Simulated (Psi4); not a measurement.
# C4H4 (1-buten-3-yne): a chain of runs

Wanted: a structure relaxation (singlet C4H4, r2SCAN/6-31G*), then a single-point energy (doublet [C4H4]+, U-r2SCAN/6-31G*), then a geometry optimisation (doublet [C4H4]+, U-r2SCAN/6-31G*), then the energy (singlet C4H4, r2SCAN/6-31G*) of C4H4. 

The results are computed with Psi4 1.11.

**Measured values to compare with.**

NIST CCCBDB quotes, for the gas: dipole moment 0.22 D.

How close the calculation comes is told below.

### 1 The molecule

The species is C4H4 (8 atoms), meant as a singlet with charge 0. SMILES: `C#CC=C`. The coordinates come from a PBE0-D4/def2-TZVP relaxation. The run starts from this shape.

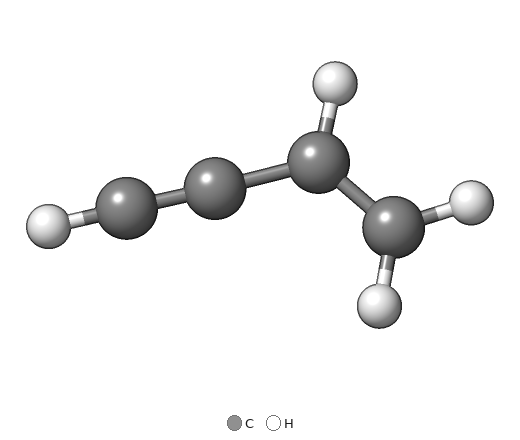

Viewed from a chosen angle; carbon grey, hydrogen white.

### 2 A geometry optimisation at r2SCAN/6-31G(d) (density fitting, Cartesian functions) (run 1)

Contents of input.inp:

```
memory 1.6 GB

molecule system {
  C     -1.091410     1.580200    -0.894340
  C     -0.344360     0.836000    -0.315100
  C      0.557310    -0.009980     0.378930
  C      0.447630    -1.336260     0.433930
  H     -1.757270     2.231190    -1.409380
  H      1.379720     0.485740     0.888310
  H      1.169620    -1.929270     0.981270
  H     -0.361240    -1.857610    -0.063610
  units angstrom
}


e, wfn = optimize("r2scan/6-31G*", return_wfn=True)
print_variables()
```

The run is started by

```
$ psi4 -i input.inp -o input.out -n 1
```

input.out:

```text
[...]
  Running in c1 symmetry.
[...]
  Nuclear repulsion =   90.450175795155275
[...]
  Multiplicity = 1
[...]
  Nalpha       = 14
  Nbeta        = 14
[...]
    Number of basis functions: 68
[...]
   @DF-RKS iter   1:  -154.36276093944952   -3.42303e-01   9.92252e-03 ADIIS/DIIS
[...]
   @DF-RKS iter   7:  -154.62581242431651   -2.33058e-12   2.27976e-09 DIIS
[...]
    Orbital Energies [Eh]
    ---------------------
    Doubly Occupied:
       1A    -10.076169     2A    -10.058407     3A    -10.053628
       4A    -10.048077     5A     -0.769022     6A     -0.694560
       7A     -0.587509     8A     -0.496878     9A     -0.456328
      10A     -0.411256    11A     -0.350022    12A     -0.307683
      13A     -0.246423    14A     -0.219541
[...]
  @DF-RKS Final Energy:  -154.62581242431651
   => Energetics <=
    Nuclear Repulsion Energy =             89.9354905599683292
    One-Electron Energy =                -384.5534228682134881
    Two-Electron Energy =                 162.9580904607342973
    DFT Exchange-Correlation Energy =     -22.9659705768056739
    Empirical Dispersion Energy =           0.0000000000000000
    VV10 Nonlocal Energy =                  0.0000000000000000
    Total Energy =                       -154.6258124243165071
[...]
 Multipole Moments:
 ------------------------------------------------------------------------------------
     Multipole            Electronic (a.u.)      Nuclear  (a.u.)        Total (a.u.)
 ------------------------------------------------------------------------------------
 L = 1.  Multiply by 2.5417464519 to convert [e a0] to [Debye]
 Dipole X            :         -0.6897552            0.7499789            0.0602237
 Dipole Y            :          1.7671206           -1.8672457           -0.1001251
 Dipole Z            :         -0.6401183            0.6907111            0.0505928
 Magnitude           :                                                    0.1273246
[...]
  -Total Gradient:
     Atom            X                  Y                   Z
    ------   -----------------  -----------------  -----------------
       1       -0.000064154145    -0.000137195034    -0.000030803772
       2        0.000093216566     0.000066385436     0.000055487952
       3       -0.000107682372     0.000180543925    -0.000085658360
       4        0.000003033154    -0.000136944990     0.000015387244
       5        0.000031250684     0.000041973379     0.000017479752
       6        0.000015607354    -0.000053206294     0.000013634579
       7        0.000004001252     0.000035045358    -0.000001207105
       8       -0.000003691648     0.000037067221    -0.000006850813
[...]
```

The script printed:

```text
Interior angle of 179.6 for bend B([4, 0, 2]) can't work in good torsion
Interior angle of 179.6 for bend B([4, 0, 2]) can't work in good torsion
Optimizer: Optimization complete!
```

It took 41 s on 1 thread of Intel Xeon 6975P-C (Granite Rapids), shared host; peak memory 1 GiB.

The path in brief:

```
step  energy from the first frame kept (eV)  largest force (eV/Å)
   0                                 0.0000                1.0879
   1                                -0.0125                0.0672
   2                                -0.0127                0.0232
   3                                -0.0127                0.0143
   4                                -0.0127                0.0117
```

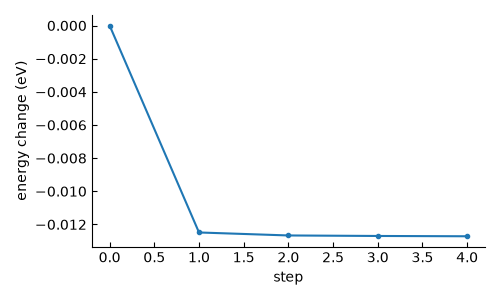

Energy along the run.

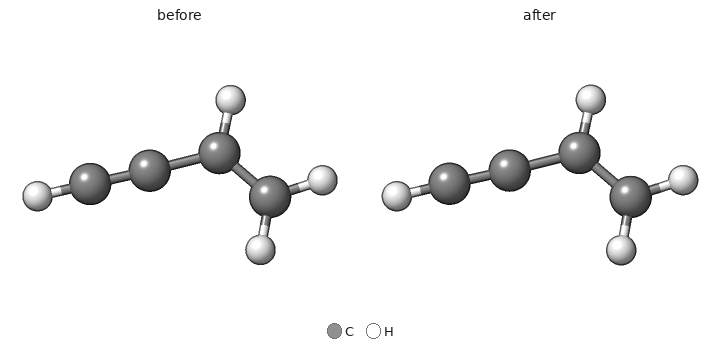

Before and after, at one scale.

After the run. Bond lengths: C1–C2 1.214 Å, C2–C3 1.418 Å, C3–C4 1.344 Å, C1–H5 1.068 Å, C3–H6 1.092 Å, C4–H7 1.087 Å, C4–H8 1.087 Å. Angles: C1–C2–C3 178.1°, C2–C3–C4 124.3°, C2–C1–H5 178.9°, C2–C3–H6 116.2°, C4–C3–H6 119.4°, C3–C4–H7 120.7°, C3–C4–H8 121.5°, H7–C4–H8 117.8°.

### 3 The doublet cation: the energy at U-r2SCAN/6-31G(d) (density fitting, Cartesian functions) (run 2)

Contents of job.py:

```python
import psi4

psi4.set_memory(1600000000)
psi4.set_num_threads(1)
psi4.set_output_file('run.log', False)

m = psi4.geometry("""
1 2
C     -1.095100     1.592292    -0.898007
C     -0.344364     0.836421    -0.315136
C      0.557916    -0.009313     0.379264
C      0.450290    -1.347954     0.436874
H     -1.766055     2.240978    -1.416295
H      1.385244     0.485182     0.892011
H      1.176908    -1.939661     0.987326
H     -0.360164    -1.874128    -0.061386
""")

psi4.set_options({
    'reference': 'uks',
})

e, wfn = psi4.energy('r2scan/6-31G*', return_wfn=True)
print(f'total energy {e:.8f} hartree = {e * 27.211386:.5f} eV')
```

The run is started by

```
$ python job.py
```

run.log:

```text
[...]
  Running in c1 symmetry.
[...]
  Nuclear repulsion =   89.935488901778825
[...]
  Multiplicity = 2
[...]
  Nalpha       = 14
  Nbeta        = 13
[...]
    Number of basis functions: 68
[...]
   @DF-UKS iter   1:  -154.17922616464239   -1.87805e-01   6.61949e-03 ADIIS/DIIS
[...]
   @DF-UKS iter  12:  -154.29351495595887   -1.58551e-08   2.95148e-07 DIIS
[...]
   @S^2 Observed:                7.704588133E-01
[...]
    Orbital Energies [Eh]
    ---------------------
    Alpha Occupied:
       1A    -10.346826     2A    -10.341451     3A    -10.337531
       4A    -10.332236     5A     -1.043378     6A     -0.981291
       7A     -0.846761     8A     -0.746624     9A     -0.710056
      10A     -0.668785    11A     -0.592584    12A     -0.586041
      13A     -0.510241    14A     -0.510125
    Alpha Virtual:
      15A     -0.327624    16A     -0.226521    17A     -0.165933
      18A     -0.093333    19A     -0.072547    20A     -0.061056
      21A     -0.025485    22A      0.079220    23A      0.110846
      24A      0.209394    25A      0.235024    26A      0.282078
[...]
  @DF-UKS Final Energy:  -154.29351495595887
   => Energetics <=
    Nuclear Repulsion Energy =             89.9354889017788253
    One-Electron Energy =                -377.1691046885406422
    Two-Electron Energy =                 155.5972120133233147
    DFT Exchange-Correlation Energy =     -22.6571111825203921
    Empirical Dispersion Energy =           0.0000000000000000
    VV10 Nonlocal Energy =                  0.0000000000000000
    Total Energy =                       -154.2935149559588695
  UHF NO Occupations:
  HONO-2 :   12  A 1.9994410
  HONO-1 :   13  A 1.9912728
[...]
 Multipole Moments:
 ------------------------------------------------------------------------------------
     Multipole            Electronic (a.u.)      Nuclear  (a.u.)        Total (a.u.)
 ------------------------------------------------------------------------------------
 L = 1.  Multiply by 2.5417464519 to convert [e a0] to [Debye]
 Dipole X            :         -0.8021870            0.7499779           -0.0522091
 Dipole Y            :          1.6856062           -1.8672455           -0.1816393
 Dipole Z            :         -0.7084156            0.6907107           -0.0177049
 Magnitude           :                                                    0.1898212
[...]
```

Standard output:

```text
total energy -154.29351496 hartree = -4198.54039 eV
```

Run time: 12 s. Hardware: 1 thread of Intel Xeon 6975P-C (Granite Rapids), shared host; peak memory 0.96 GiB.

### 4 The doublet cation: a structure relaxation at U-r2SCAN/6-31G(d) (density fitting, Cartesian functions) (run 3)

Contents of run.py:

```python
import psi4

psi4.set_memory(1600000000)
psi4.set_num_threads(1)
psi4.set_output_file('run.log', False)

mol = psi4.geometry("""
1 2
C     -1.095100     1.592292    -0.898007
C     -0.344364     0.836421    -0.315136
C      0.557916    -0.009313     0.379264
C      0.450290    -1.347954     0.436874
H     -1.766055     2.240978    -1.416295
H      1.385244     0.485182     0.892011
H      1.176908    -1.939661     0.987326
H     -0.360164    -1.874128    -0.061386
symmetry c1
""")

psi4.set_options({
    'basis': '6-31G*',
    'reference': 'uks',
})

E, wfn = psi4.optimize("r2scan", return_wfn=True)
print('E =', round(E, 9))
print(mol.to_string(dtype='xyz', units='Angstrom'))
for k, v in sorted(psi4.core.scalar_variables().items()):
    print(f'{k:45s} {v:18.10f}')
```

The run is started by

```
$ python run.py
```

run.log:

```text
WARNING  [psi4.optking:38] Some dependencies such as QCElemental have not yet finished migration to pydantic v2. If issues are encountered please downgrade pydantic or upgrade QCElemental as app [...]
    			-----------------------------------------
[...]
  Running in c1 symmetry.
[...]
  Nuclear repulsion =   89.935488901778825
[...]
  Multiplicity = 2
[...]
  Nalpha       = 14
  Nbeta        = 13
[...]
    Number of basis functions: 68
[...]
   @DF-UKS iter   0:  -154.29817310360275   -1.54298e+02   2.90527e-05
[...]
   @DF-UKS iter   7:  -154.29814948799350   -1.73372e-12   5.22004e-09 DIIS
[...]
   @S^2 Observed:                7.748511236E-01
[...]
  @DF-UKS Final Energy:  -154.29814948799350
   => Energetics <=
    Nuclear Repulsion Energy =             89.6126630527468535
    One-Electron Energy =                -376.5745915939280621
    Two-Electron Energy =                 155.2913345409830868
    DFT Exchange-Correlation Energy =     -22.6275554877953482
    Empirical Dispersion Energy =           0.0000000000000000
    VV10 Nonlocal Energy =                  0.0000000000000000
    Total Energy =                       -154.2981494879934985
  UHF NO Occupations:
  HONO-2 :   12  A 1.9993419
  HONO-1 :   13  A 1.9893247
[...]
 Multipole Moments:
 ------------------------------------------------------------------------------------
     Multipole            Electronic (a.u.)      Nuclear  (a.u.)        Total (a.u.)
 ------------------------------------------------------------------------------------
 L = 1.  Multiply by 2.5417464519 to convert [e a0] to [Debye]
 Dipole X            :         -0.7348282            0.6736061           -0.0612221
 Dipole Y            :          1.6679300           -1.8797398           -0.2118098
 Dipole Z            :         -0.6609673            0.6400701           -0.0208972
 Magnitude           :                                                    0.2214683
[...]
  -Total Gradient:
     Atom            X                  Y                   Z
    ------   -----------------  -----------------  -----------------
       1        0.000060834876     0.000064349263     0.000034591273
       2       -0.000022329197    -0.000019324555    -0.000015822919
       3        0.000020353017    -0.000009143707     0.000023526634
       4       -0.000026385262    -0.000035284708    -0.000015138271
       5       -0.000025965220    -0.000042962668    -0.000013225512
       6       -0.000005644350     0.000011049262    -0.000008711656
       7        0.000011252820     0.000014486233     0.000005700660
       8        0.000001158875     0.000011229996    -0.000001322649
[...]
```

Standard output:

```text
Interior angle of 179.9 for bend B([4, 0, 2]) can't work in good torsion
Interior angle of 179.9 for bend B([4, 0, 2]) can't work in good torsion
Optimizer: Optimization complete!
E = -154.298149488
8
1 2 C4H4
C                    -1.014486491656     1.340008543806    -0.818723768245
C                    -0.227339809149     0.603313283422    -0.213028011050
C                     0.663985903935    -0.193922109094     0.469223544423
C                     0.517493803215    -1.580998788264     0.505186041322
H                    -1.704756285882     1.973581394774    -1.348656533646
H                     1.497070421754     0.285845749021     0.987280615679
H                     1.233755702903    -2.191950476937     1.050469309763
H                    -0.307533286599    -2.072597688675    -0.006329716965

CURRENT ENERGY                                   -154.2981494880
CURRENT REFERENCE ENERGY                         -154.2981494880
DD SOLVATION ENERGY                                 0.0000000000
DFT FUNCTIONAL TOTAL ENERGY                      -154.2981494880
DFT TOTAL ENERGY                                 -154.2981494880
DFT VV10 ENERGY                                     0.0000000000
DFT XC ENERGY                                     -22.6275554878
GRID ELECTRONS ALPHA                               13.9999971783
GRID ELECTRONS BETA                                12.9999974943
GRID ELECTRONS TOTAL                               26.9999946725
NUCLEAR REPULSION ENERGY                           89.6126630527
ONE-ELECTRON ENERGY                              -376.5745915939
OPTIMIZATION ITERATIONS                             7.0000000000
PCM POLARIZATION ENERGY                             0.0000000000
PE ENERGY                                           0.0000000000
SCF ITERATION ENERGY                             -154.2981494880
SCF ITERATIONS                                      7.0000000000
SCF TOTAL ENERGY                                 -154.2981494880
TWO-ELECTRON ENERGY                               155.2913345410
XC GRID RADIAL POINTS                              75.0000000000
XC GRID SPHERICAL POINTS                          302.0000000000
XC GRID TOTAL POINTS                           171366.0000000000
```

It took 77 s on 1 thread of Intel Xeon 6975P-C (Granite Rapids), shared host; peak memory 1 GiB.

The path in brief:

```
step  energy from the first frame kept (eV)  largest force (eV/Å)
   0                                 0.0000                3.7235
   1                                -0.1217                0.5370
   2                                -0.1257                0.0994
   3                                -0.1260                0.0225
   4                                -0.1261                0.0181
   5                                -0.1261                0.0094
   6                                -0.1261                0.0049
```

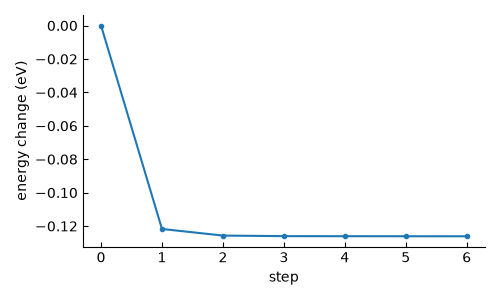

Energy along the run.

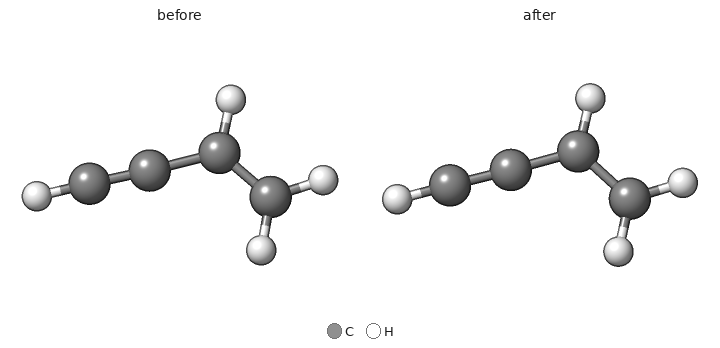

Before and after, at one scale.

After the run. Bond lengths: C1–C2 1.237 Å, C2–C3 1.377 Å, C3–C4 1.395 Å, C1–H5 1.076 Å, C3–H6 1.092 Å, C4–H7 1.088 Å, C4–H8 1.088 Å. Angles: C1–C2–C3 178.8°, C2–C3–C4 121.4°, C2–C1–H5 179.5°, C2–C3–H6 118.3°, C4–C3–H6 120.3°, C3–C4–H7 120.1°, C3–C4–H8 121.1°, H7–C4–H8 118.8°.

### 5 The energy at r2SCAN/6-31G(d) (density fitting, Cartesian functions) (run 4)

Contents of calc.in:

```
memory 1600 MB

molecule {
  0 1
  C     -2.08909979     2.95940560    -1.70548728
  C     -0.60160754     1.56725192    -0.56088961
  C      1.08275449     0.06069611     0.72837982
  C      0.80592284    -2.56049953     0.79634004
  H     -3.39352104     4.15668316    -2.70691551
  H      2.65705509     0.96732624     1.70736566
  H      2.15946185    -3.71502960     1.82677557
  H     -0.75315224    -3.48948700    -0.17028511
  units au
}


energy("r2scan/6-31G*")
print_variables()
```

The run is started by

```
$ psi4 -n 1 calc.in calc.out
```

calc.out:

```text
[...]
  Running in c1 symmetry.
[...]
  Nuclear repulsion =   89.612653859899979
[...]
  Multiplicity = 1
[...]
  Nalpha       = 14
  Nbeta        = 14
[...]
    Number of basis functions: 68
[...]
   @DF-RKS iter   1:  -154.37916392431291   -4.22118e-01   9.44661e-03 ADIIS/DIIS
[...]
   @DF-RKS iter  10:  -154.62113453999248   -4.80082e-09   8.26512e-08 DIIS
[...]
    Orbital Energies [Eh]
    ---------------------
    Doubly Occupied:
       1A    -10.078372     2A    -10.064612     3A    -10.055781
       4A    -10.053238     5A     -0.768919     6A     -0.686717
       7A     -0.592816     8A     -0.496157     9A     -0.455364
      10A     -0.405830    11A     -0.357529    12A     -0.307961
      13A     -0.242115    14A     -0.211833
[...]
  @DF-RKS Final Energy:  -154.62113453999248
   => Energetics <=
    Nuclear Repulsion Energy =             89.6126538598999787
    One-Electron Energy =                -383.9165153667235586
    Two-Electron Energy =                 162.6144964612640251
    DFT Exchange-Correlation Energy =     -22.9317694944329382
    Empirical Dispersion Energy =           0.0000000000000000
    VV10 Nonlocal Energy =                  0.0000000000000000
    Total Energy =                       -154.6211345399924824
[...]
 Multipole Moments:
 ------------------------------------------------------------------------------------
     Multipole            Electronic (a.u.)      Nuclear  (a.u.)        Total (a.u.)
 ------------------------------------------------------------------------------------
 L = 1.  Multiply by 2.5417464519 to convert [e a0] to [Debye]
 Dipole X            :         -0.6208780            0.6736051            0.0527271
 Dipole Y            :          1.7822698           -1.8797398           -0.0974700
 Dipole Z            :         -0.5948437            0.6400702            0.0452265
 Magnitude           :                                                    0.1196912
[...]
```

Wall time 7.5 s (1 thread of Intel Xeon 6975P-C (Granite Rapids), shared host); peak memory 0.96 GiB.

### 6 Results

| quantity | value |
| --- | --- |
| run 1, r2SCAN/6-31G*: total energy at the end | -154.62581 Eh |
| run 1, r2SCAN/6-31G*: dipole moment | 0.32 D |
| run 1, r2SCAN/6-31G*: HOMO energy | -5.97 eV |
| run 1, r2SCAN/6-31G*: LUMO energy | -1.43 eV |
| run 1, r2SCAN/6-31G*: HOMO–LUMO gap | 4.54 eV |
| doublet cation, run 2: total energy | -154.29351 Eh |
| doublet cation, run 2: HOMO energy (highest over α and β) | -13.72 eV |
| doublet cation, run 2: LUMO energy (lowest over α and β) | -12.06 eV |
| doublet cation, run 2: ⟨S²⟩ | 0.770 |
| doublet cation, run 3: total energy at the end | -154.29815 Eh |
| doublet cation, run 3: HOMO energy (highest over α and β) | -13.55 eV |
| doublet cation, run 3: LUMO energy (lowest over α and β) | -11.77 eV |
| doublet cation, run 3: ⟨S²⟩ | 0.775 |
| run 4, r2SCAN/6-31G*: total energy | -154.62113 Eh |
| run 4, r2SCAN/6-31G*: dipole moment | 0.30 D |
| run 4, r2SCAN/6-31G*: HOMO energy | -5.76 eV |
| run 4, r2SCAN/6-31G*: LUMO energy | -1.72 eV |
| run 4, r2SCAN/6-31G*: HOMO–LUMO gap | 4.05 eV |
| adiabatic ionisation energy (to the doublet cation, no zero-point term) | 8.916 eV |

What this shows: The adiabatic ionisation energy (to the doublet cation, no zero-point term) is 8.92 eV (860 kJ/mol). The optimisation (run 1, r2SCAN/6-31G*) took 5 steps and changed the energy by -0.013 eV. At r2SCAN/6-31G*: The measured dipole moment is 0.22 D (NIST CCCBDB); the computed value is 0.10 D (47 %) too high. The optimisation (doublet cation, run 3) took 7 steps and changed the energy by -0.126 eV.
